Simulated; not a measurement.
# P on the Sn site in SnO₂: how the atoms around it move

P on the Sn site in SnO₂, a crystal with space group P4₂/mnm: neutral, in a supercell of 72 atoms whose total spin moment was set to 1 μB. The atoms were relaxed with r²SCAN.

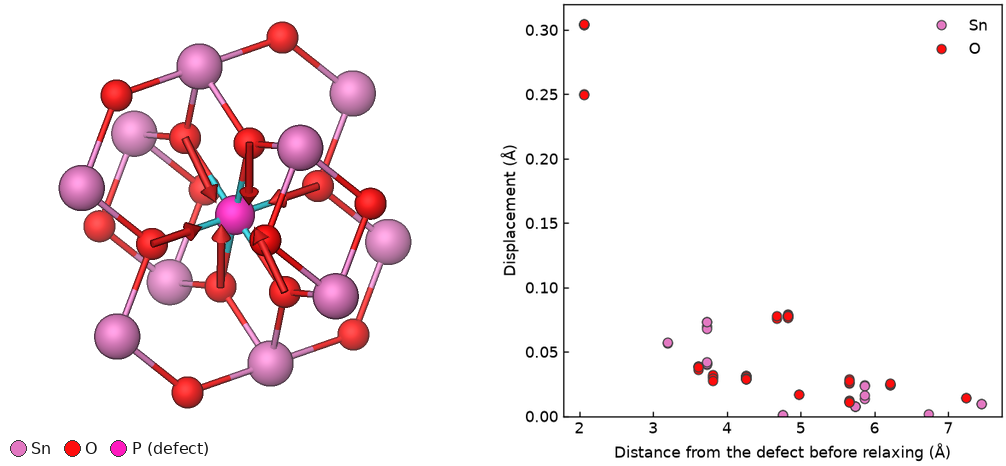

Left: the surroundings of the defect before relaxing, with arrows 5 times as long as the displacements. Right: how far each other atom moves.

The nearest neighbours of the P atom are six O. Their distance from it shrinks from 2.06 to 1.78 Å on average. The largest displacement of another atom is 0.30 Å; beyond 4.8 Å, half the shortest distance between a defect and its periodic image, no atom moves by more than 0.08 Å.

The run (relaxation of atoms, r2SCAN, spin-polarised, Sn23PO48, 72 atoms, k-mesh 1×1×1, cutoff 500 eV) took 4.1 min on 8 threads of Arm Neoverse V1, shared host.
